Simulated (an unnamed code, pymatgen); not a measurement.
# Which functional gets the lattice constants of ThTeO right?

ThTeO in the tetragonal space group P4/nmm, with a = 4.128 Å and c = 7.558 Å, as measured (Zeitschrift fuer Anorganische und Allgemeine Chemie 571, 162 (1989)). The cell and the atoms were relaxed at zero pressure with three functionals in the unnamed code.

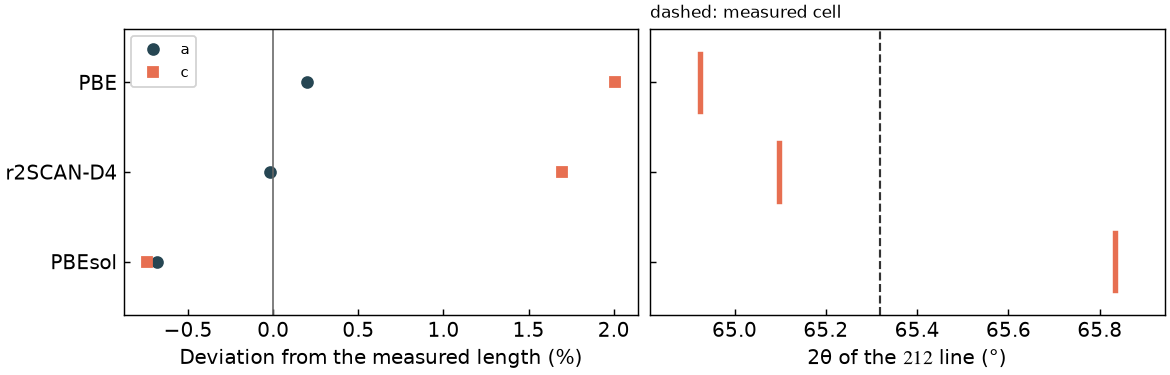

r2SCAN-D4 comes closest to the measured volume (+1.7 %); PBEsol gives the smallest cell (−2.1 %) and PBE the largest (+2.4 %). In a powder pattern that matters: with Co Kα radiation (1.7903 Å) the (212) line stands at 65.32° for the measured cell and between 64.92° and 65.83° for the computed ones. The computed cells leave out thermal expansion and zero-point motion, which usually make a real cell slightly larger; the temperature of the measurement isn't recorded.

| functional | a (Å) | c (Å) | volume (%) |
| --- | --- | --- | --- |
| measured | 4.128 | 7.558 |  |
| PBEsol | 4.100 | 7.502 | −2.1 |
| r2SCAN-D4 | 4.127 | 7.686 | +1.7 |
| PBE | 4.136 | 7.710 | +2.4 |

Measured cost of the runs behind these results (ThTeO), all on 2 threads of Arm Neoverse N1, shared host:

| program | run | level | atoms | k-mesh | cutoff | wall time |
| --- | --- | --- | --- | --- | --- | --- |
| pymatgen | X-ray powder pattern | – | – | – | – | 3 s |
| unnamed code | cell relaxation | PBEsol | 6 | 7×7×4 | 420 eV | 99 s |
| unnamed code | cell relaxation | r2SCAN-D4 | 6 | 7×7×4 | 500 eV | 2.5 min |
| unnamed code | cell relaxation | PBE | 6 | 7×7×4 | 420 eV | 97 s |
